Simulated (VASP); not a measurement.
# Neighbours in SrCu₂As₂, shell by shell

SrCu₂As₂ in the tetragonal space group I4/mmm, a = 4.088 Å and c = 10.520 Å. This is the relaxed structure, by PBEsol with D3(BJ) dispersion in VASP.

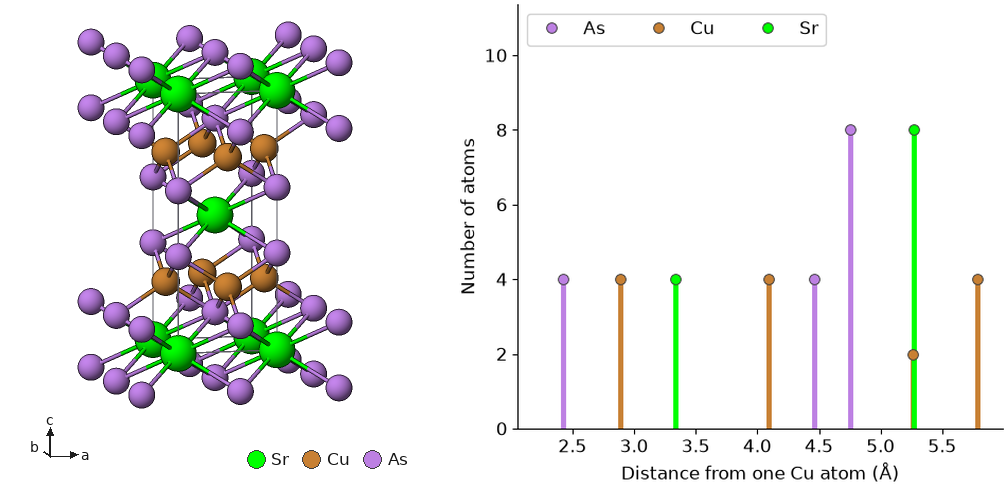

Counting outward from one Cu, the atoms come in shells: 4 As at 2.42 Å, 4 Cu at 2.89 Å, 4 Sr at 3.33 Å and 4 Cu at 4.09 Å. A pair distribution function has its peaks at these distances, each broadened by the atoms' motion. The nearest other Cu atoms lie 2.89 Å away, 1.19 times as far as the first shell.

```
distance (Å)  element  atoms
       2.421       As      4
       2.891       Cu      4
       3.331       Sr      4
       4.088       Cu      4
       4.459       As      4
       4.751       As      8
       5.260       Cu      2
       5.273       Sr      8
       5.781       Cu      4
```

Measured cost: 6 min on 8 MPI ranks of Intel Xeon Platinum 8488C (Sapphire Rapids), shared host (VASP, cell relaxation, PBEsol+D3(BJ), SrCu2As2, 5 atoms, k-mesh 10×10×10, cutoff 450 eV).
